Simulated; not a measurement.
# CdI₂: valence photoemission at five photon energies

CdI₂, trigonal, space group P3̄m1 (No. 164), with a = 4.289 Å and c = 21.847 Å. A PBEsol calculation by the program (a plane-wave cutoff of 420 eV and 6 × 6 × 2 k-points); the density of states was taken on 12 × 12 × 2 k-points. Each shell's density of states is weighted with its atomic cross section and its angular factor (unpolarised light, analyser at 45°) and broadened (Gaussian of 0.35 eV, Lorentzian of 0.2 eV growing by 0.05 eV per eV of depth).

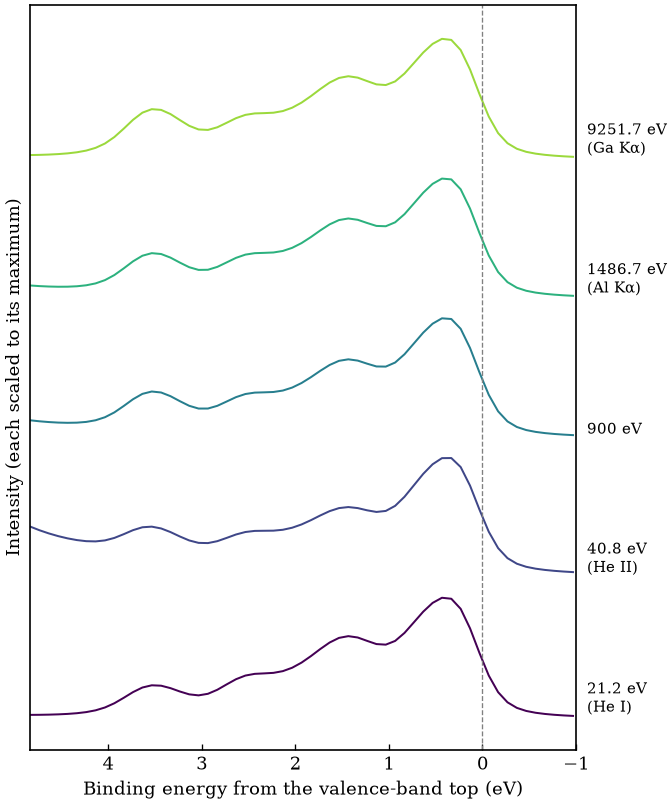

Shares of the plotted intensity:

| photon energy | I 5p (%) | Cd 4d (%) |
| --- | --- | --- |
| 21.2 eV (He I) | 97 | 3 |
| 40.8 eV (He II) | 54 | 46 |
| 900 eV | 80 | 17 |
| 1486.7 eV (Al Kα) | 84 | 12 |
| 9251.7 eV (Ga Kα) | 91 | 2 |

The strongest peak in the plot stays near 0.4 eV at every photon energy. Other strong lines lie outside the plot: Cd 4d at 7.3 eV and I 5s at 11.4 eV (with 900, 1486.7 and 9251.7 eV photons). Measured levels of such inner shells lie deeper. Spin–orbit coupling, left out here, splits the Cd 4d line. With the lifetime broadening chosen here, their tails reach into the plot and count in the shares.

Measured spectra hold satellites and a background too, and their peaks are shifted by self-energy effects. The run has no spin–orbit coupling, which matters for I.

The run (SCF, fields at the nuclei and DOS, PBEsol, CdI2, 9 atoms, k-mesh 6×6×2, cutoff 420 eV, dense mesh 12×12×2) took 23 s on 4 threads of Arm Neoverse V2, shared host.
